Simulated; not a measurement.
Geometry relaxation, with input and output: Cu (part 1 of 2)

Cu (Immm, 2 atoms in the cell), computed with DFT PBE, scalar-relativistic, plane waves, PAW, no spin polarisation.

The structure derives from a Materials Project entry. It belongs to a series of runs on one base structure; here: film's bulk on the substrate's plane, third vector and atoms relaxed.

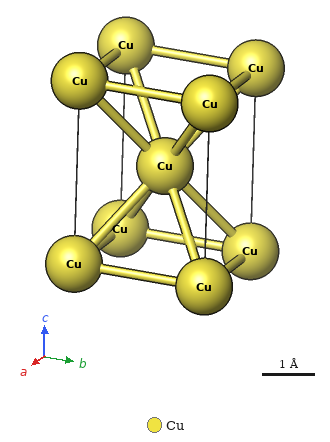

**Figure 1.** The structure as given in the input (ball-and-stick view of the reduced cell, seen slightly off an axis).

Results in brief

- outcome: converged
- space group (tolerance 0.01 Å): Immm (71)
- electrons treated: 38
- free energy: −13250.2324 eV
- Fermi energy: 14.862 eV
- gap on the k-point mesh: none (metallic)
- pressure: −8.23 GPa
- final volume: 25.94 Å³
- largest force (length of the vector) at the end: under 0.001 eV/Å
- final cell: a = 3.848 Å, b = 5.442 Å, c = 2.660 Å, α = 59.23°, β = 136.23°, γ = 90.00°
- hardware: 4 threads of Intel Xeon @ 2.50GHz (Skylake/Cascade Lake), 189 GiB of memory available, shared host
- wall time: 1.8 min (CPU time 5.8 min)
- peak memory: 0.76 GiB

Warnings of the run: the k-point mesh lowers the symmetry that the run can use.

The input
```yaml
crystal:
  lattice:
    - [3.8482933217, 0.0, 0.0]
    - [0.0, 5.4423086076, 0.0]
    - [-1.9241466609, 1.3605771519, 1.1963985538]
  atoms:
    - { symbol: Cu, position: [0.0, 0.5, 0.0] }
    - { symbol: Cu, position: [0.0, 0.0, 0.0] }
basis:
  ecutwfc: 420
kpoints:
  mp_grid: { grid: [9, 7, 28] }
hamiltonian:
  xc: pbe
scf:
  occupations: { method: gaussian, width: 0.1 }
output:
  forces: true
  stress: true
  eigenvalues: true
  write_density: true
  write_potential: true
  elf: true
  volumetric_format: npy
relax:
  adjacent_minimum: "off"
  f_tol: 0.01
  max_steps: 50
  cell: { fix: [a, b, gamma], stress_tol: 0.1 }
```

Command:
```bash
dft run input.yaml --threads 4 --pin off --max-ram 8192MiB --backend cpu --events-out ev --progress --plain --runs-dir out
```

The program's output
```
Warning: crystal.symmetry: narrowed to the stabiliser of the k-point mesh — unitary ops 8 → 4; excluded 4 operations that carry a point of the 9×7×28 mesh (shift [0, 0, 0]) off the mesh (the run samples exactly the mesh kpoints.mp_grid names, as under crystal.symmetry.detect: false, and its converged state has the mesh's symmetry, not the crystal's; ε∞, the Born charges and the force constants of a linear response (`dielectric:` by the response, `phonons.method: dfpt`) are averaged over those of the crystal's operations that the state keeps within a tolerance, where `mesh_tensors`, `unaveraged_element` or `gamma_mean_max_change_ev_ang2` stands beside them; a row that `dielectric.field_direction` solves alone is averaged likewise, with nothing beside; a Γ-centred mesh of equal divisions is mapped onto itself by every operation and keeps the whole group, as does a half-shifted one under kpoints.further_shifts: images)
Engine: dft, x86_64-unknown-linux-gnu
Pseudopotentials: kind: paw
Pseudopotential: Cu, paw, valence charge 19, recommended cutoff 420 eV (normal), Cu.paw
Functional definition: PBE
  parameter kappa = 0.804
  parameter beta = 0.06672455060314922
  exchange = pbe_x(kappa = kappa, mu = beta*pi^2/3)
  correlation = pbe_c(beta = beta)
Crystal: 2 atoms, lattice volume = 25.057 Å³
Basis set: ecut = 420 eV, 499 PW (Γ), exchange–correlation on 54×80×36 points (8 copies of the dense FFT grid, shifted against one another)
Bands: 23, of which v1, the nominal top of the filled ones, is band 19 counted from 1 (18 counted from 0)
Symmetry: 4 space group operations
k-points: 883 of 1764
Non-local potential: Cu, projectors of the file, l = 0: 3, l = 1: 2, l = 2: 3, l = 3: 1
PAW form: soft (Blöchl's): semilocal exchange-correlation on the pseudo side does not see the compensation charge
PAW one-centre angular grid: Cu, 590 points (default); XC on 64 Gauss nodes
Initial density: superposition of atomic densities (neutral atoms: chi_scale 0, normalization atom), corrected by the library's trained network
Initial wavefunctions: pseudopotential atomic-orbital guess
Functional: x = pbe(κ = 0.804, μ = 0.2195149727645171), c = pbe(β = 0.06672455060314922)
SCF iter   1: F=—  HF=-13250.203658 eV  |F-HF|=—  |Δ(HF+E_count)|=         —  Δρ=9.00e-4  dr2=5.03e-5  ethr=1.77e-3  ⟨swp⟩=5.1  Hψ=75025  notcnv=0
preconditioner: auto → Kerker (q_TF=auto, 2.924 Å⁻¹)  [metal: Δε(μ)=0.008 eV  Ē_g=10.230 eV  σ=0.100 eV  W_gap=0.04  n_scr=10 (ndim 8)  ℏωp=34.8 eV  f_vac=0.000  D(μ)=0.59/eV (n_scr^D=2)]
SCF iter   2: F=—  HF=-13250.203969 eV  |F-HF|=—  |Δ(HF+E_count)|=   3.11e-4  Δρ=5.55e-4  dr2=2.69e-5  ethr=1.32e-7  ⟨swp⟩=3.0  Hψ=55819  notcnv=0
SCF iter   3: F=—  HF=-13250.204002 eV  |F-HF|=—  |Δ(HF+E_count)|=   3.34e-5  Δρ=2.25e-4  dr2=4.79e-6  ethr=7.08e-8  ⟨swp⟩=2.0  Hψ=29895  notcnv=0
SCF iter   4: F=—  HF=-13250.204003 eV  |F-HF|=—  |Δ(HF+E_count)|=   4.21e-7  Δρ=6.21e-5  dr2=6.91e-7  ethr=1.26e-8  ⟨swp⟩=2.0  Hψ=29681  notcnv=0
iter 5 did not close the SCF: its close was put off for the readings that it lacked (scf_convergence_deferred on its scf_iter line)
SCF iter   5: F=-13250.204003 eV  HF=-13250.204003 eV  |F-HF|=2.20e-8  |Δ(HF+E_count)|=   1.71e-7  Δρ=2.06e-5  dr2=9.36e-8  ethr=1.82e-9  ⟨swp⟩=2.1  Hψ=23944  notcnv=0
SCF iter   6: F=-13250.204003 eV  HF=-13250.204003 eV  |F-HF|=1.18e-10  |Δ(HF+E_count)|=   6.00e-9  Δρ=4.72e-6  dr2=3.57e-9  ethr=2.46e-10  ⟨swp⟩=6.2  Hψ=123441  notcnv=0
SCF 1 converged in 6 iterations: F = -13250.204003 eV  dr2 = 3.57e-9
  greatest PAW one-centre occupation: 1.000 electrons in one spin orbital (limit 2), on the Cu atom at site 1 (counted from 0), in its partial waves of l = 0
relax step   1: F+E_penalty+E_count = -13250.20400284 eV  Δ(F+E_penalty+E_count) = +0.000e0 eV  max|allowed force component| = 4.733e-30 eV/Å  Δτ_max = 0.0000 Å  P = -3.486 GPa  Ω = 25.057 Å³  fix = [a, b, gamma]  reactions: a -8.894, b -12.513 GPa; gamma -0.000 GPa/rad  (6 SCF iters, dr2 threshold 1.00e-7 eV, accepted)
Crystal: 2 atoms, lattice volume = 25.399 Å³
Basis set: ecut = 420 eV, 509 PW (Γ), exchange–correlation on 54×80×36 points (8 copies of the dense FFT grid, shifted against one another)
Initial density: handed on by an earlier stage of this run
Initial wavefunctions: those handed on with the density
iter 1 solved again at ethr=9.75e-6 eV; its pass at ethr=3.10e-3 eV (dr2=3.70e-3 eV) is discarded
SCF iter   1: F=—  HF=-13250.222848 eV  |F-HF|=—  |Δ(HF+E_count)|=         —  Δρ=4.81e-3  dr2=3.72e-3  ethr=9.75e-6  ⟨swp⟩=1.3  Hψ=97987  notcnv=0
preconditioner: auto → Kerker (q_TF=auto, 2.918 Å⁻¹)  [metal: Δε(μ)=0.003 eV  Ē_g=10.144 eV  σ=0.100 eV  W_gap=0.01  n_scr=10 (ndim 8)  ℏωp=34.6 eV  f_vac=0.000  D(μ)=0.52/eV (n_scr^D=2)]
SCF iter   2: F=—  HF=-13250.222175 eV  |F-HF|=—  |Δ(HF+E_count)|=   6.73e-4  Δρ=1.08e-3  dr2=2.49e-4  ethr=9.75e-6  ⟨swp⟩=2.4  Hψ=28474  notcnv=0
SCF iter   3: F=—  HF=-13250.222071 eV  |F-HF|=—  |Δ(HF+E_count)|=   1.04e-4  Δρ=7.08e-4  dr2=1.10e-4  ethr=6.55e-7  ⟨swp⟩=2.3  Hψ=29944  notcnv=0
SCF iter   4: F=—  HF=-13250.222051 eV  |F-HF|=—  |Δ(HF+E_count)|=   2.02e-5  Δρ=1.59e-4  dr2=2.80e-6  ethr=2.89e-7  ⟨swp⟩=2.1  Hψ=26427  notcnv=0
iter 5 did not close the SCF: its close was put off for the readings that it lacked (scf_convergence_deferred on its scf_iter line)
SCF iter   5: F=-13250.222057 eV  HF=-13250.222056 eV  |F-HF|=3.53e-8  |Δ(HF+E_count)|=   5.73e-6  Δρ=2.91e-5  dr2=1.39e-7  ethr=7.37e-9  ⟨swp⟩=2.0  Hψ=37097  notcnv=0
SCF iter   6: F=-13250.222057 eV  HF=-13250.222057 eV  |F-HF|=9.28e-10  |Δ(HF+E_count)|=   4.16e-8  Δρ=8.72e-6  dr2=1.58e-8  ethr=3.67e-10  ⟨swp⟩=5.6  Hψ=114919  notcnv=0
SCF 2 converged in 6 iterations: F = -13250.222057 eV  dr2 = 1.58e-8
relax step   2: F+E_penalty+E_count = -13250.22205654 eV  Δ(F+E_penalty+E_count) = -1.805e-2 eV  max|allowed force component| = 6.311e-30 eV/Å  Δτ_max = 0.0000 Å  P = -5.492 GPa  Ω = 25.399 Å³  energy of the carried Pulay correction = -2.704e-4 eV  fix = [a, b, gamma]  reactions: a -9.860, b -12.902 GPa; gamma +0.000 GPa/rad  (6 SCF iters, dr2 threshold 2.00e-7 eV, accepted)
Crystal: 2 atoms, lattice volume = 25.860 Å³
iter 1 solved again at ethr=1.77e-5 eV; its pass at ethr=3.10e-3 eV (dr2=6.71e-3 eV) is discarded
SCF iter   1: F=—  HF=-13250.233147 eV  |F-HF|=—  |Δ(HF+E_count)|=         —  Δρ=6.43e-3  dr2=6.78e-3  ethr=1.77e-5  ⟨swp⟩=1.5  Hψ=98608  notcnv=0
preconditioner: auto → Kerker (q_TF=auto, 2.909 Å⁻¹)  [metal: Δε(μ)=0.015 eV  Ē_g=10.006 eV  σ=0.100 eV  W_gap=0.08  n_scr=10 (ndim 8)  ℏωp=34.2 eV  f_vac=0.000  D(μ)=0.47/eV (n_scr^D=2)]
SCF iter   2: F=—  HF=-13250.231930 eV  |F-HF|=—  |Δ(HF+E_count)|=   1.22e-3  Δρ=1.44e-3  dr2=4.54e-4  ethr=1.77e-5  ⟨swp⟩=2.3  Hψ=28110  notcnv=0
SCF iter   3: F=—  HF=-13250.231736 eV  |F-HF|=—  |Δ(HF+E_count)|=   1.94e-4  Δρ=9.75e-4  dr2=2.13e-4  ethr=1.20e-6  ⟨swp⟩=2.2  Hψ=29652  notcnv=0
SCF iter   4: F=—  HF=-13250.231704 eV  |F-HF|=—  |Δ(HF+E_count)|=   3.24e-5  Δρ=2.13e-4  dr2=5.55e-6  ethr=5.61e-7  ⟨swp⟩=2.1  Hψ=26399  notcnv=0
SCF iter   5: F=—  HF=-13250.231710 eV  |F-HF|=—  |Δ(HF+E_count)|=   6.60e-6  Δρ=4.31e-5  dr2=2.83e-7  ethr=1.46e-8  ⟨swp⟩=2.0  Hψ=37098  notcnv=0
SCF iter   6: F=-13250.231710 eV  HF=-13250.231710 eV  |F-HF|=1.47e-9  |Δ(HF+E_count)|=   7.42e-8  Δρ=1.26e-5  dr2=3.23e-8  ethr=5.26e-10  ⟨swp⟩=7.2  Hψ=122117  notcnv=0
SCF 3 converged in 6 iterations: F = -13250.231710 eV  dr2 = 3.23e-8
relax step   3: F+E_penalty+E_count = -13250.23171029 eV  Δ(F+E_penalty+E_count) = -9.654e-3 eV  max|allowed force component| = 0.000e0 eV/Å  Δτ_max = 0.0000 Å  P = -7.849 GPa  Ω = 25.860 Å³  energy of the carried Pulay correction = -6.306e-4 eV  fix = [a, b, gamma]  reactions: a -10.994, b -13.375 GPa; gamma -0.000 GPa/rad  (6 SCF iters, dr2 threshold 2.00e-7 eV, accepted)
Crystal: 2 atoms, lattice volume = 25.936 Å³
iter 1 solved again at ethr=4.90e-7 eV; its pass at ethr=3.10e-3 eV (dr2=1.86e-4 eV) is discarded
SCF iter   1: F=—  HF=-13250.231888 eV  |F-HF|=—  |Δ(HF+E_count)|=         —  Δρ=1.06e-3  dr2=1.85e-4  ethr=4.90e-7  ⟨swp⟩=2.0  Hψ=94826  notcnv=0
preconditioner: auto → Kerker (q_TF=auto, 2.908 Å⁻¹)  [metal: Δε(μ)=0.030 eV  Ē_g=9.955 eV  σ=0.100 eV  W_gap=0.17  n_scr=10 (ndim 8)  ℏωp=34.2 eV  f_vac=0.000  D(μ)=0.47/eV (n_scr^D=2)]
SCF iter   2: F=—  HF=-13250.231855 eV  |F-HF|=—  |Δ(HF+E_count)|=   3.32e-5  Δρ=2.43e-4  dr2=1.30e-5  ethr=4.86e-7  ⟨swp⟩=2.3  Hψ=28143  notcnv=0
SCF iter   3: F=—  HF=-13250.231849 eV  |F-HF|=—  |Δ(HF+E_count)|=   5.62e-6  Δρ=1.69e-4  dr2=6.38e-6  ethr=3.42e-8  ⟨swp⟩=2.2  Hψ=29812  notcnv=0
SCF iter   4: F=—  HF=-13250.231848 eV  |F-HF|=—  |Δ(HF+E_count)|=   1.01e-6  Δρ=3.60e-5  dr2=1.69e-7  ethr=1.68e-8  ⟨swp⟩=2.1  Hψ=25831  notcnv=0
iter 5 did not close the SCF: its close was put off for the readings that it lacked (scf_convergence_deferred on its scf_iter line)
SCF iter   5: F=-13250.231848 eV  HF=-13250.231848 eV  |F-HF|=2.68e-9  |Δ(HF+E_count)|=   3.09e-7  Δρ=7.19e-6  dr2=8.79e-9  ethr=4.44e-10  ⟨swp⟩=2.0  Hψ=37098  notcnv=0
SCF iter   6: F=-13250.231848 eV  HF=-13250.231848 eV  |F-HF|=4.00e-11  |Δ(HF+E_count)|=   3.09e-9  Δρ=1.83e-6  dr2=6.94e-10  ethr=2.31e-11  ⟨swp⟩=5.0  Hψ=111111  notcnv=0
SCF 4 converged in 6 iterations: F = -13250.231848 eV  dr2 = 6.94e-10
relax step   4: F+E_penalty+E_count = -13250.23184846 eV  Δ(F+E_penalty+E_count) = -1.382e-4 eV  max|allowed force component| = 0.000e0 eV/Å  Δτ_max = 0.0000 Å  P = -8.204 GPa  Ω = 25.936 Å³  energy of the carried Pulay correction = -6.896e-4 eV  fix = [a, b, gamma]  reactions: a -11.174, b -13.447 GPa; gamma -0.000 GPa/rad  (6 SCF iters, dr2 threshold 2.00e-7 eV, accepted)
Initial wavefunctions: pseudopotential atomic-orbital guess (no wavefunctions were taken with the density)
iter 1 solved again at ethr=1.55e-8 eV; its pass at ethr=3.10e-3 eV (dr2=5.89e-6 eV) is discarded
SCF iter   1: F=—  HF=-13250.231650 eV  |F-HF|=—  |Δ(HF+E_count)|=         —  Δρ=1.01e-3  dr2=5.86e-6  ethr=1.55e-8  ⟨swp⟩=3.0  Hψ=136238  notcnv=0
preconditioner: auto → Kerker (q_TF=auto, 2.908 Å⁻¹)  [metal: Δε(μ)=0.030 eV  Ē_g=9.949 eV  σ=0.100 eV  W_gap=0.17  n_scr=10 (ndim 8)  ℏωp=34.2 eV  f_vac=0.000  D(μ)=0.47/eV (n_scr^D=2)]
SCF iter   2: F=—  HF=-13250.232193 eV  |F-HF|=—  |Δ(HF+E_count)|=   5.43e-4  Δρ=5.15e-4  dr2=1.67e-6  ethr=1.54e-8  ⟨swp⟩=1.0  Hψ=20309  notcnv=0
SCF iter   3: F=—  HF=-13250.232382 eV  |F-HF|=—  |Δ(HF+E_count)|=   1.89e-4  Δρ=2.82e-5  dr2=3.96e-8  ethr=4.39e-9  ⟨swp⟩=2.0  Hψ=24395  notcnv=0
SCF iter   4: F=—  HF=-13250.232383 eV  |F-HF|=—  |Δ(HF+E_count)|=   2.25e-7  Δρ=5.77e-6  dr2=5.21e-9  ethr=1.04e-10  ⟨swp⟩=2.0  Hψ=34533  notcnv=0
SCF iter   5: F=—  HF=-13250.232383 eV  |F-HF|=—  |Δ(HF+E_count)|=   6.11e-9  Δρ=1.77e-6  dr2=2.65e-10  ethr=1.37e-11  ⟨swp⟩=2.0  Hψ=29321  notcnv=0
SCF iter   6: F=-13250.232383 eV  HF=-13250.232383 eV  |F-HF|=4.00e-11  |Δ(HF+E_count)|=  1.55e-10  Δρ=3.94e-7  dr2=3.03e-11  ethr=1.00e-12  ⟨swp⟩=5.3  Hψ=93042  notcnv=0
SCF 5 converged in 6 iterations: F = -13250.232383 eV  dr2 = 3.03e-11
relax step   5: F+E_penalty+E_count = -13250.23238251 eV  Δ(F+E_penalty+E_count) = -5.340e-4 eV  max|allowed force component| = 3.155e-30 eV/Å  Δτ_max = 0.0000 Å  P = -8.232 GPa  Ω = 25.936 Å³  fix = [a, b, gamma]  reactions: a -11.193, b -13.462 GPa; gamma +0.000 GPa/rad  stress off target by 4.25e-2 GPa on what of the cell is left free  SCF on the basis re-selected at this cell (its energy is not comparable with the rows above)  (6 SCF iters)
```

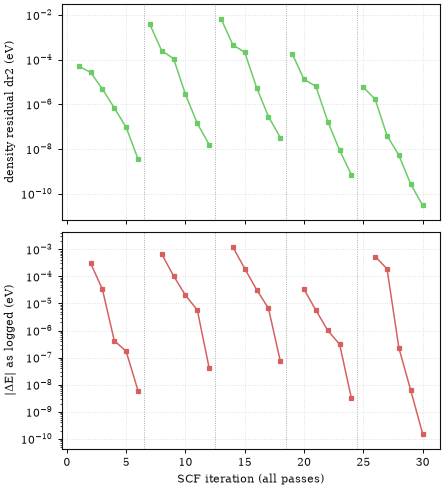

**Figure 2.** Convergence of the self-consistent field: density residual dr2 and size of the energy change against the SCF iteration. The dotted lines part the SCF passes of the relaxation: geometry steps, rejected trials and re-solves on a re-selected basis. The 5 passes take 6 iterations each, 30 in all.
